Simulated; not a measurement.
# P₂H₄ (singlet): PBE, r2SCAN, PBE0, B3LYP, r2SCANh, wB97M-V, B2PLYP over vertical spin and charge gaps and displaced geometries, cc-pVDZ

Aim: run P₂H₄ (singlet) with these functionals over vertical spin and charge gaps and displaced geometries, and hold them against the top wave-function level at the same points.

Method: cc-pVDZ, all electrons in the functionals, frozen cores in the correlation of double hybrids and RPA; program: unnamed code, Gaussian basis.

The runs, in order: PBE, r2SCAN, PBE0, B3LYP, r2SCANh, wB97M-V, B2PLYP, at charge 0, singlet; charge 0, triplet; charge 1, doublet; displaced geometry v1; displaced geometry v2 (not every functional at every point).

19 further runs of the same task are left out: 3 for a known fault of the program, 8 that didn't finish, 8 set aside as unsound or not needed.

## Step 1: What is computed

The geometry is a PBE0/def2-TZVP stationary point (not a proven minimum).

6 atoms, charge 0, spin multiplicity 1.

Atoms are counted from 1 here; the program's logs count them from 0.

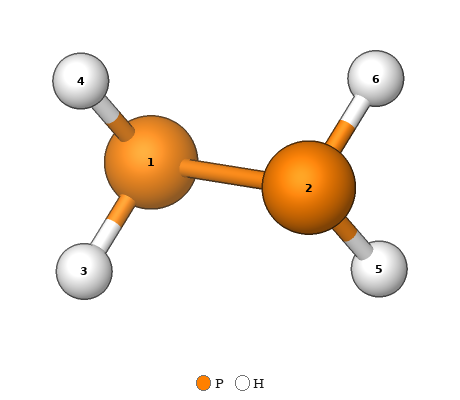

The geometry (phosphorus orange, hydrogen white); atoms are numbered from 1 in the order of the file.

No dispersion term is added; wB97M-V holds VV10 nonlocal correlation. B3LYP takes the VWN-RPA correlation.

The geometry shown and the zero of energy belong to the point charge 0, singlet. The yardstick, RCCSDT(Q), and other wave-function levels (R restricted, U unrestricted, valence and pair active spaces) come from earlier runs.

## Step 2: PBE, charge 0, singlet

Input file in.yaml:

```yaml
crystal:
  periodic: [false, false, false]
  atoms:
    - {symbol: P, position_ang: [-0.131922, 0.000000, 1.106074]}
    - {symbol: P, position_ang: [0.131922, 0.000000, -1.106074]}
    - {symbol: H, position_ang: [0.834303, -1.022760, 1.311716]}
    - {symbol: H, position_ang: [0.834305, 1.022759, 1.311716]}
    - {symbol: H, position_ang: [-0.834305, -1.022759, -1.311716]}
    - {symbol: H, position_ang: [-0.834303, 1.022760, -1.311716]}
basis:
  gaussian: {orbitals: cc-pVDZ}
hamiltonian: {xc: {name: PBE}}
output: {orbitals: {seedname: orbitals}}
```

Command:

```bash
$ dft run in.yaml --threads 1 --pin off --events-out ev --progress --plain --max-ram 2393MiB
```

Output:

```text
Functional definition: PBE
  name "PBE"
  cite "Perdew, Burke & Ernzerhof, Phys. Rev. Lett. 77, 3865 (1996) doi:10.1103/PhysRevLett.77.3865"
  parent pbe
  parameter kappa = 0.804
  parameter beta = 0.06672455060314922
  exchange = pbe_x(kappa = kappa, mu = beta*pi^2/3)
  correlation = pbe_c(beta = beta)
756 factors; their error is unknown
mean field evaluation 1: about -18632.7423 eV, gradient 1.3e1 eV
mean field evaluation 2: about -18633.1566 eV, gradient 9.7e0 eV
mean field evaluation 4: about -18633.4819 eV, gradient 5.3e-1 eV
mean field evaluation 8: about -18633.4610 eV, gradient 5.2e-3 eV
mean field -18633.46102142 eV, -684.7670623235 hartree, gradient 6.8e-5 eV, S^2 0.000000; 0 other end points of the search recorded, 0 dependent functions left out
reference -18633.46104783 eV, -684.7670632942 hartree; 17, 17 occupied and 39, 39 virtual orbitals, 756 factors
Total energy: -18633.46104783 eV, -684.7670632942 hartree
```

It took 1.4 s on 1 thread of Intel Xeon at 2.50GHz, shared host.

## Step 3: PBE, charge 0, triplet

Edit in.yaml of step 2 so:

```diff
@@ -11,2 +11,3 @@
   gaussian: {orbitals: cc-pVDZ}
+magnetization: {spin_polarized: true, initial_magnetization: 2}
 hamiltonian: {xc: {name: PBE}}
```

Launched as before.

Output, shortened:

```text
Functional definition: PBE
  name "PBE"
  cite "Perdew, Burke & Ernzerhof, Phys. Rev. Lett. 77, 3865 (1996) doi:10.1103/PhysRevLett.77.3865"
  parent pbe
[...]
756 factors; their error is unknown
[...]
mean field -18629.05868175 eV, -684.6052793248 hartree, gradient 7.6e-6 eV, S^2 2.004458; 9 other end points of the search recorded, 0 dependent functions left out
reference -18629.05870874 eV, -684.6052803167 hartree; 18, 16 occupied and 38, 40 virtual orbitals, 756 factors
Total energy: -18629.05870874 eV, -684.6052803167 hartree
```

Wall time 20 s (1 thread of Intel Xeon at 2.50GHz, shared host).

From the report: ⟨S²⟩ of the determinant 2.004 (pure triplet: 2.00).

From charge 0, singlet: +424.8 kJ/mol.

## Step 4: PBE, charge 1, doublet

Edit in.yaml of step 3 so:

```diff
@@ -11,3 +11,4 @@
   gaussian: {orbitals: cc-pVDZ}
-magnetization: {spin_polarized: true, initial_magnetization: 2}
+total_charge: 1
+magnetization: {spin_polarized: true, initial_magnetization: 1}
 hamiltonian: {xc: {name: PBE}}
```

The command is unchanged.

Output, shortened:

```text
Functional definition: PBE
  name "PBE"
  cite "Perdew, Burke & Ernzerhof, Phys. Rev. Lett. 77, 3865 (1996) doi:10.1103/PhysRevLett.77.3865"
  parent pbe
[...]
756 factors; their error is unknown
[...]
mean field -18624.58527948 eV, -684.4408848236 hartree, gradient 5.4e-6 eV, S^2 0.755025; 0 other end points of the search recorded, 0 dependent functions left out
reference -18624.58530800 eV, -684.4408858718 hartree; 17, 16 occupied and 39, 40 virtual orbitals, 756 factors
Total energy: -18624.58530800 eV, -684.4408858718 hartree
```

Wall time 2.5 s (1 thread of Intel Xeon at 2.50GHz, shared host).

From the report: ⟨S²⟩ of the determinant 0.755 (pure doublet: 0.75).

From charge 0, singlet: +856.4 kJ/mol.

## Step 5: PBE, displaced geometry v1

Input file in.yaml:

```yaml
crystal:
  periodic: [false, false, false]
  atoms:
    - {symbol: P, position_ang: [-0.129379, 0.007524, 1.114235]}
    - {symbol: P, position_ang: [0.133632, -0.008619, -1.109067]}
    - {symbol: H, position_ang: [0.883977, -0.972069, 1.266110]}
    - {symbol: H, position_ang: [0.781202, 1.010636, 1.295913]}
    - {symbol: H, position_ang: [-0.929792, -1.018703, -1.379009]}
    - {symbol: H, position_ang: [-0.866080, 1.013797, -1.341824]}
basis:
  gaussian: {orbitals: cc-pVDZ}
hamiltonian: {xc: {name: PBE}}
output: {orbitals: {seedname: orbitals}}
```

Same command.

Output, shortened:

```text
Functional definition: PBE
  name "PBE"
  cite "Perdew, Burke & Ernzerhof, Phys. Rev. Lett. 77, 3865 (1996) doi:10.1103/PhysRevLett.77.3865"
  parent pbe
[...]
756 factors; their error is unknown
[...]
mean field -18633.38148951 eV, -684.7641395800 hartree, gradient 5.9e-5 eV, S^2 0.000000; 0 other end points of the search recorded, 0 dependent functions left out
reference -18633.38151631 eV, -684.7641405646 hartree; 17, 17 occupied and 39, 39 virtual orbitals, 756 factors
Total energy: -18633.38151631 eV, -684.7641405646 hartree
```

Run time: 1.9 s. Hardware: 1 thread of Intel Xeon at 2.50GHz, shared host.

From charge 0, singlet: +7.7 kJ/mol.

## Step 6: PBE, displaced geometry v2

Input file in.yaml:

```yaml
crystal:
  periodic: [false, false, false]
  atoms:
    - {symbol: P, position_ang: [-0.051829, 0.000347, 1.102442]}
    - {symbol: P, position_ang: [0.047140, 0.008720, -1.098113]}
    - {symbol: H, position_ang: [0.826142, -1.046463, 1.311497]}
    - {symbol: H, position_ang: [0.909252, 0.943786, 1.329711]}
    - {symbol: H, position_ang: [-0.862416, -1.120865, -1.396604]}
    - {symbol: H, position_ang: [-0.728884, 0.944917, -1.377638]}
basis:
  gaussian: {orbitals: cc-pVDZ}
hamiltonian: {xc: {name: PBE}}
output: {orbitals: {seedname: orbitals}}
```

Launched as before.

Output, shortened:

```text
Functional definition: PBE
  name "PBE"
  cite "Perdew, Burke & Ernzerhof, Phys. Rev. Lett. 77, 3865 (1996) doi:10.1103/PhysRevLett.77.3865"
  parent pbe
[...]
756 factors; their error is unknown
[...]
mean field -18632.69185561 eV, -684.7387960016 hartree, gradient 5.3e-5 eV, S^2 0.000000; 0 other end points of the search recorded, 0 dependent functions left out
reference -18632.69188255 eV, -684.7387969914 hartree; 17, 17 occupied and 39, 39 virtual orbitals, 756 factors
Total energy: -18632.69188255 eV, -684.7387969914 hartree
```

Wall time 1.6 s (1 thread of Intel Xeon at 2.50GHz, shared host).

From charge 0, singlet: +74.2 kJ/mol.

## Step 7: r2SCAN, charge 0, singlet

Input file in.yaml:

```yaml
crystal:
  periodic: [false, false, false]
  atoms:
    - {symbol: P, position_ang: [-0.131922, 0.000000, 1.106074]}
    - {symbol: P, position_ang: [0.131922, 0.000000, -1.106074]}
    - {symbol: H, position_ang: [0.834303, -1.022760, 1.311716]}
    - {symbol: H, position_ang: [0.834305, 1.022759, 1.311716]}
    - {symbol: H, position_ang: [-0.834305, -1.022759, -1.311716]}
    - {symbol: H, position_ang: [-0.834303, 1.022760, -1.311716]}
basis:
  gaussian: {orbitals: cc-pVDZ}
hamiltonian: {xc: {name: r2SCAN}}
```

Launched as before.

Output, shortened:

```text
Functional definition: r2SCAN
  name "r2SCAN"
  cite "Furness, Kaplan, Ning, Perdew & Sun, J. Phys. Chem. Lett. 11, 8208 (2020) doi:10.1021/acs.jpclett.0c02405"
  cite "Furness, Kaplan, Ning, Perdew & Sun, J. Phys. Chem. Lett. 11, 9248 (2020) doi:10.1021/acs.jpclett.0c03077"
  parent r2scan
[...]
756 factors; their error is unknown
[...]
mean field -18640.83872036 eV, -685.0381877590 hartree, gradient 2.4e-5 eV, S^2 0.000000; 0 other end points of the search recorded, 0 dependent functions left out
reference -18640.83872802 eV, -685.0381880403 hartree; 17, 17 occupied and 39, 39 virtual orbitals, 756 factors
Total energy: -18640.83872802 eV, -685.0381880403 hartree
```

Run time: 3 s. Hardware: 1 thread of Intel Xeon at 2.50GHz, shared host.

## Step 8: r2SCAN, charge 0, triplet

Edit in.yaml of step 7 so:

```diff
@@ -11,2 +11,4 @@
   gaussian: {orbitals: cc-pVDZ}
+magnetization: {spin_polarized: true, initial_magnetization: 2}
 hamiltonian: {xc: {name: r2SCAN}}
+output: {forces: true}
```

Launched as before.

Output:

```text
Functional definition: r2SCAN
  name "r2SCAN"
  cite "Furness, Kaplan, Ning, Perdew & Sun, J. Phys. Chem. Lett. 11, 8208 (2020) doi:10.1021/acs.jpclett.0c02405"
  cite "Furness, Kaplan, Ning, Perdew & Sun, J. Phys. Chem. Lett. 11, 9248 (2020) doi:10.1021/acs.jpclett.0c03077"
  parent r2scan
  parameter k0 = 0.174
  parameter k1 = 0.065
  parameter a1 = 4.9479
  exchange = r2scan_x(k0 = k0, k1 = k1, a1 = a1)
  correlation = r2scan_c
756 factors; their error is unknown
mean field evaluation 1: about -18635.6815 eV, gradient 9.4e0 eV
mean field evaluation 2: about -18636.0875 eV, gradient 7.2e0 eV
mean field evaluation 4: about -18636.4439 eV, gradient 4.0e-1 eV
mean field evaluation 8: about -18636.4227 eV, gradient 9.7e-3 eV
mean field evaluation 16: about -18634.7309 eV, gradient 5.0e0 eV
mean field evaluation 32: about -18634.7309 eV, gradient 5.0e0 eV
mean field -18636.42271458 eV, -684.8759025397 hartree, gradient 4.3e-5 eV, S^2 2.008138; 3 other end points of the search recorded, 0 dependent functions left out
the calculation of the forces begins
reference -18636.42272354 eV, -684.8759028691 hartree; 18, 16 occupied and 38, 40 virtual orbitals, 756 factors
Total energy: -18636.42272354 eV, -684.8759028691 hartree
Atom 0 at    -0.131922     0.000000     1.106074 Å, force     0.457960    -0.000000     3.938419 eV/Å
Atom 1 at     0.131922     0.000000    -1.106074 Å, force    -0.457960     0.000000    -3.938419 eV/Å
Atom 2 at     0.834303    -1.022760     1.311716 Å, force    -0.260969    -0.347984     0.204641 eV/Å
Atom 3 at     0.834305     1.022759     1.311716 Å, force    -0.260968     0.347985     0.204641 eV/Å
Atom 4 at    -0.834305    -1.022759    -1.311716 Å, force     0.260968    -0.347985    -0.204641 eV/Å
Atom 5 at    -0.834303     1.022760    -1.311716 Å, force     0.260969     0.347984    -0.204641 eV/Å
Dipole moment:    -0.000000    -0.000000     0.000000 e Å
```

Wall time 17 s (1 thread of Intel Xeon at 2.50GHz, shared host).

From the report: ⟨S²⟩ of the determinant 2.008 (pure triplet: 2.00).

From charge 0, singlet: +426.1 kJ/mol.

## Step 9: r2SCAN, charge 1, doublet

Edit in.yaml of step 8 so:

```diff
@@ -11,4 +11,4 @@
   gaussian: {orbitals: cc-pVDZ}
-magnetization: {spin_polarized: true, initial_magnetization: 2}
+total_charge: 1
+magnetization: {spin_polarized: true, initial_magnetization: 1}
 hamiltonian: {xc: {name: r2SCAN}}
-output: {forces: true}
```

Launched as before.

Output, shortened:

```text
Functional definition: r2SCAN
  name "r2SCAN"
  cite "Furness, Kaplan, Ning, Perdew & Sun, J. Phys. Chem. Lett. 11, 8208 (2020) doi:10.1021/acs.jpclett.0c02405"
  cite "Furness, Kaplan, Ning, Perdew & Sun, J. Phys. Chem. Lett. 11, 9248 (2020) doi:10.1021/acs.jpclett.0c03077"
  parent r2scan
[...]
756 factors; their error is unknown
[...]
mean field -18631.86693566 eV, -684.7084807524 hartree, gradient 7.2e-6 eV, S^2 0.761467; 0 other end points of the search recorded, 0 dependent functions left out
reference -18631.86694447 eV, -684.7084810764 hartree; 17, 16 occupied and 39, 40 virtual orbitals, 756 factors
Total energy: -18631.86694447 eV, -684.7084810764 hartree
```

Run time: 4.6 s. Hardware: 1 thread of Intel Xeon at 2.50GHz, shared host.

From the report: ⟨S²⟩ of the determinant 0.761 (pure doublet: 0.75).

From charge 0, singlet: +865.6 kJ/mol.

## Step 10: r2SCAN, displaced geometry v1

Input file in.yaml:

```yaml
crystal:
  periodic: [false, false, false]
  atoms:
    - {symbol: P, position_ang: [-0.129379, 0.007524, 1.114235]}
    - {symbol: P, position_ang: [0.133632, -0.008619, -1.109067]}
    - {symbol: H, position_ang: [0.883977, -0.972069, 1.266110]}
    - {symbol: H, position_ang: [0.781202, 1.010636, 1.295913]}
    - {symbol: H, position_ang: [-0.929792, -1.018703, -1.379009]}
    - {symbol: H, position_ang: [-0.866080, 1.013797, -1.341824]}
basis:
  gaussian: {orbitals: cc-pVDZ}
hamiltonian: {xc: {name: r2SCAN}}
```

Same command.

Output, shortened:

```text
Functional definition: r2SCAN
  name "r2SCAN"
  cite "Furness, Kaplan, Ning, Perdew & Sun, J. Phys. Chem. Lett. 11, 8208 (2020) doi:10.1021/acs.jpclett.0c02405"
  cite "Furness, Kaplan, Ning, Perdew & Sun, J. Phys. Chem. Lett. 11, 9248 (2020) doi:10.1021/acs.jpclett.0c03077"
  parent r2scan
[...]
756 factors; their error is unknown
[...]
mean field -18640.74634100 eV, -685.0347928801 hartree, gradient 2.6e-5 eV, S^2 0.000000; 0 other end points of the search recorded, 0 dependent functions left out
reference -18640.74634869 eV, -685.0347931627 hartree; 17, 17 occupied and 39, 39 virtual orbitals, 756 factors
Total energy: -18640.74634869 eV, -685.0347931627 hartree
```

It took 3.6 s on 1 thread of Intel Xeon at 2.50GHz, shared host.

From charge 0, singlet: +8.9 kJ/mol.

## Step 11: r2SCAN, displaced geometry v2

Input file in.yaml:

```yaml
crystal:
  periodic: [false, false, false]
  atoms:
    - {symbol: P, position_ang: [-0.051829, 0.000347, 1.102442]}
    - {symbol: P, position_ang: [0.047140, 0.008720, -1.098113]}
    - {symbol: H, position_ang: [0.826142, -1.046463, 1.311497]}
    - {symbol: H, position_ang: [0.909252, 0.943786, 1.329711]}
    - {symbol: H, position_ang: [-0.862416, -1.120865, -1.396604]}
    - {symbol: H, position_ang: [-0.728884, 0.944917, -1.377638]}
basis:
  gaussian: {orbitals: cc-pVDZ}
hamiltonian: {xc: {name: r2SCAN}}
```

The command is unchanged.

Output, shortened:

```text
Functional definition: r2SCAN
  name "r2SCAN"
  cite "Furness, Kaplan, Ning, Perdew & Sun, J. Phys. Chem. Lett. 11, 8208 (2020) doi:10.1021/acs.jpclett.0c02405"
  cite "Furness, Kaplan, Ning, Perdew & Sun, J. Phys. Chem. Lett. 11, 9248 (2020) doi:10.1021/acs.jpclett.0c03077"
  parent r2scan
[...]
756 factors; their error is unknown
[...]
mean field -18640.12294952 eV, -685.0118836658 hartree, gradient 4.3e-5 eV, S^2 0.000000; 0 other end points of the search recorded, 0 dependent functions left out
reference -18640.12295726 eV, -685.0118839501 hartree; 17, 17 occupied and 39, 39 virtual orbitals, 756 factors
Total energy: -18640.12295726 eV, -685.0118839501 hartree
```

Run time: 3.1 s. Hardware: 1 thread of Intel Xeon at 2.50GHz, shared host.

From charge 0, singlet: +69.1 kJ/mol.

## Step 12: PBE0, charge 0, singlet

Input file in.yaml:

```yaml
crystal:
  periodic: [false, false, false]
  atoms:
    - {symbol: P, position_ang: [-0.131922, 0.000000, 1.106074]}
    - {symbol: P, position_ang: [0.131922, 0.000000, -1.106074]}
    - {symbol: H, position_ang: [0.834303, -1.022760, 1.311716]}
    - {symbol: H, position_ang: [0.834305, 1.022759, 1.311716]}
    - {symbol: H, position_ang: [-0.834305, -1.022759, -1.311716]}
    - {symbol: H, position_ang: [-0.834303, 1.022760, -1.311716]}
basis:
  gaussian: {orbitals: cc-pVDZ}
hamiltonian: {xc: {name: PBE0}}
output: {orbitals: {seedname: orbitals}}
```

Same command.

Output, shortened:

```text
Functional definition: PBE0
  name "PBE0"
  cite "Adamo & Barone, J. Chem. Phys. 110, 6158 (1999) doi:10.1063/1.478522"
  cite "Perdew, Burke & Ernzerhof, Phys. Rev. Lett. 77, 3865 (1996) doi:10.1103/PhysRevLett.77.3865"
  parent pbe
[...]
556 factors; integrals over basis functions are off by at most 1.2e-3 eV
[...]
mean field -18635.25301206 eV, -684.8329167651 hartree, gradient 6.1e-6 eV, S^2 0.000000; 0 other end points of the search recorded, 0 dependent functions left out
reference -18635.25303191 eV, -684.8329174944 hartree; 17, 17 occupied and 39, 39 virtual orbitals, 556 factors
Total energy: -18635.25303191 eV, -684.8329174944 hartree
```

It took 2.4 s on 1 thread of Intel Xeon at 2.50GHz, shared host.

## Step 13: PBE0, charge 0, triplet

Edit in.yaml of step 12 so:

```diff
@@ -11,3 +11,4 @@
   gaussian: {orbitals: cc-pVDZ}
+magnetization: {spin_polarized: true, initial_magnetization: 2}
 hamiltonian: {xc: {name: PBE0}}
-output: {orbitals: {seedname: orbitals}}
+output: {forces: true, orbitals: {seedname: orbitals}}
```

Launched as before.

Output:

```text
Functional definition: PBE0
  name "PBE0"
  cite "Adamo & Barone, J. Chem. Phys. 110, 6158 (1999) doi:10.1063/1.478522"
  cite "Perdew, Burke & Ernzerhof, Phys. Rev. Lett. 77, 3865 (1996) doi:10.1103/PhysRevLett.77.3865"
  parent pbe
  parameter a = 0.25
  parameter kappa = 0.804
  parameter beta = 0.06672455060314922
  exchange = (1 - a)*pbe_x(kappa = kappa, mu = beta*pi^2/3) + a*exact_x
  correlation = pbe_c(beta = beta)
556 factors; integrals over basis functions are off by at most 1.2e-3 eV
mean field evaluation 1: about -18630.0786 eV, gradient 7.6e0 eV
mean field evaluation 2: about -18630.4395 eV, gradient 4.9e0 eV
mean field evaluation 4: about -18630.5958 eV, gradient 9.0e-1 eV
mean field evaluation 8: about -18630.7492 eV, gradient 7.4e-2 eV
mean field evaluation 16: about -18630.7494 eV, gradient 4.8e-4 eV
mean field -18630.74937821 eV, -684.6674112737 hartree, gradient 3.7e-5 eV, S^2 2.006796; 2 other end points of the search recorded, 0 dependent functions left out
the calculation of the forces begins
reference -18630.74939849 eV, -684.6674120191 hartree; 18, 16 occupied and 38, 40 virtual orbitals, 556 factors
Total energy: -18630.74939849 eV, -684.6674120191 hartree
Atom 0 at    -0.131922     0.000000     1.106074 Å, force     0.436343    -0.000000     3.914966 eV/Å
Atom 1 at     0.131922     0.000000    -1.106074 Å, force    -0.436342     0.000000    -3.914966 eV/Å
Atom 2 at     0.834303    -1.022760     1.311716 Å, force    -0.259387    -0.346825     0.190943 eV/Å
Atom 3 at     0.834305     1.022759     1.311716 Å, force    -0.259387     0.346825     0.190942 eV/Å
Atom 4 at    -0.834305    -1.022759    -1.311716 Å, force     0.259387    -0.346825    -0.190942 eV/Å
Atom 5 at    -0.834303     1.022760    -1.311716 Å, force     0.259387     0.346825    -0.190943 eV/Å
Dipole moment:    -0.000000    -0.000000     0.000000 e Å
```

It took 5.5 s on 1 thread of Intel Xeon at 2.50GHz, shared host.

From the report: ⟨S²⟩ of the determinant 2.007 (pure triplet: 2.00).

From charge 0, singlet: +434.5 kJ/mol.

The fields below are evaluated on a grid from the run's orbitals.

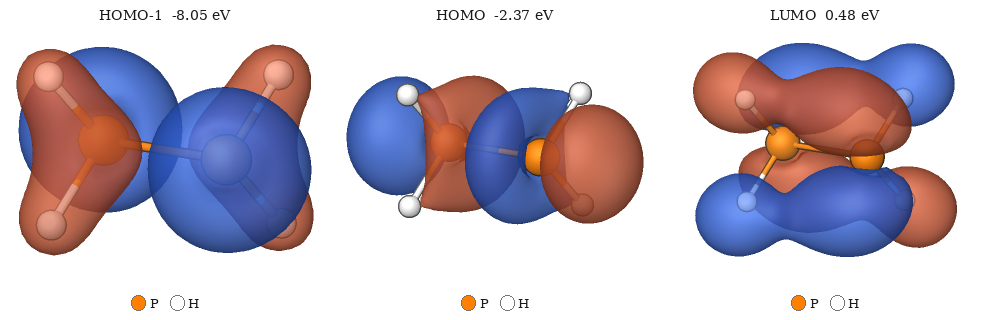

PBE0/cc-pVDZ orbitals (alpha spin) near the gap, drawn at the value that encloses 70 % of each; the two colours are the two signs.

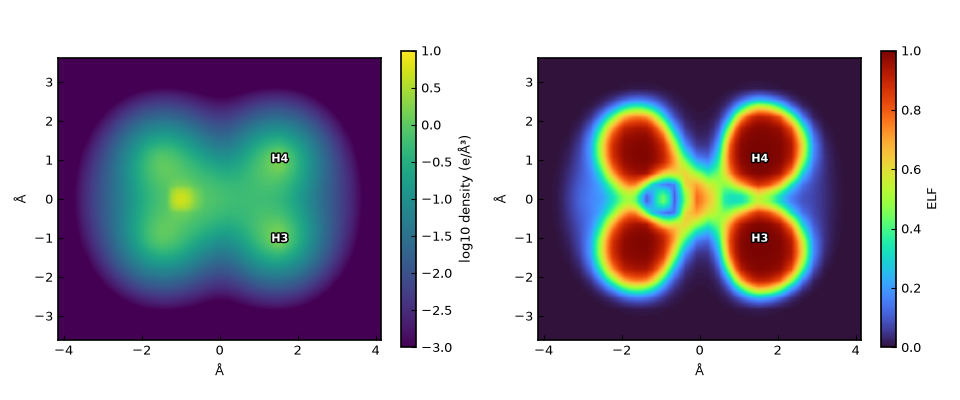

Density (left) and ELF (right) in a plane through or near 2 of the atoms.

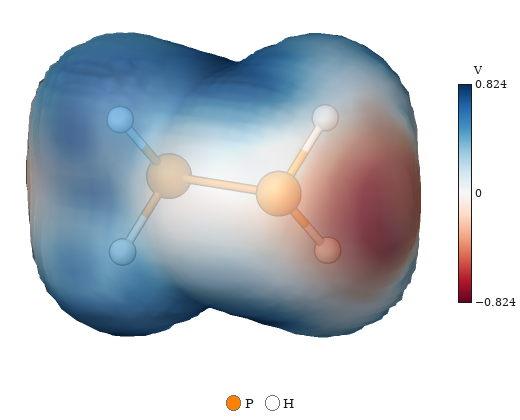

The potential that a unit positive charge feels on the 0.002 e/bohr³ surface, from -0.59 V near P1 to 0.82 V near H5.

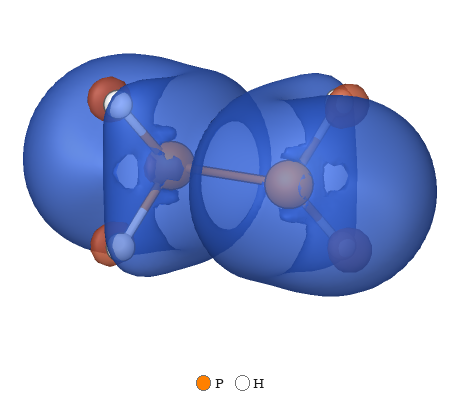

Spin density at ±0.01 e/Å³ (alpha excess blue, beta excess red).

## Step 14: PBE0, charge 1, doublet

Edit in.yaml of step 13 so:

```diff
@@ -11,4 +11,5 @@
   gaussian: {orbitals: cc-pVDZ}
-magnetization: {spin_polarized: true, initial_magnetization: 2}
+total_charge: 1
+magnetization: {spin_polarized: true, initial_magnetization: 1}
 hamiltonian: {xc: {name: PBE0}}
-output: {forces: true, orbitals: {seedname: orbitals}}
+output: {orbitals: {seedname: orbitals}}
```

Same command.

Output, shortened:

```text
Functional definition: PBE0
  name "PBE0"
  cite "Adamo & Barone, J. Chem. Phys. 110, 6158 (1999) doi:10.1063/1.478522"
  cite "Perdew, Burke & Ernzerhof, Phys. Rev. Lett. 77, 3865 (1996) doi:10.1103/PhysRevLett.77.3865"
  parent pbe
[...]
556 factors; integrals over basis functions are off by at most 1.2e-3 eV
[...]
mean field -18626.22839920 eV, -684.5012683595 hartree, gradient 5.9e-5 eV, S^2 0.763301; 0 other end points of the search recorded, 0 dependent functions left out
reference -18626.22842067 eV, -684.5012691486 hartree; 17, 16 occupied and 39, 40 virtual orbitals, 556 factors
Total energy: -18626.22842067 eV, -684.5012691486 hartree
```

It took 4.2 s on 1 thread of Intel Xeon at 2.50GHz, shared host.

From the report: ⟨S²⟩ of the determinant 0.763 (pure doublet: 0.75).

From charge 0, singlet: +870.7 kJ/mol.

## Step 15: PBE0, displaced geometry v1

Input file in.yaml:

```yaml
crystal:
  periodic: [false, false, false]
  atoms:
    - {symbol: P, position_ang: [-0.129379, 0.007524, 1.114235]}
    - {symbol: P, position_ang: [0.133632, -0.008619, -1.109067]}
    - {symbol: H, position_ang: [0.883977, -0.972069, 1.266110]}
    - {symbol: H, position_ang: [0.781202, 1.010636, 1.295913]}
    - {symbol: H, position_ang: [-0.929792, -1.018703, -1.379009]}
    - {symbol: H, position_ang: [-0.866080, 1.013797, -1.341824]}
basis:
  gaussian: {orbitals: cc-pVDZ}
hamiltonian: {xc: {name: PBE0}}
output: {orbitals: {seedname: orbitals}}
```

Same command.

Output, shortened:

```text
Functional definition: PBE0
  name "PBE0"
  cite "Adamo & Barone, J. Chem. Phys. 110, 6158 (1999) doi:10.1063/1.478522"
  cite "Perdew, Burke & Ernzerhof, Phys. Rev. Lett. 77, 3865 (1996) doi:10.1103/PhysRevLett.77.3865"
  parent pbe
[...]
557 factors; integrals over basis functions are off by at most 1.2e-3 eV
[...]
mean field -18635.15468872 eV, -684.8293034488 hartree, gradient 3.1e-5 eV, S^2 0.000000; 0 other end points of the search recorded, 0 dependent functions left out
reference -18635.15470884 eV, -684.8293041883 hartree; 17, 17 occupied and 39, 39 virtual orbitals, 557 factors
Total energy: -18635.15470884 eV, -684.8293041883 hartree
```

It took 2.6 s on 1 thread of Intel Xeon at 2.50GHz, shared host.

From charge 0, singlet: +9.5 kJ/mol.

(Part 1 of 3 ends here.)
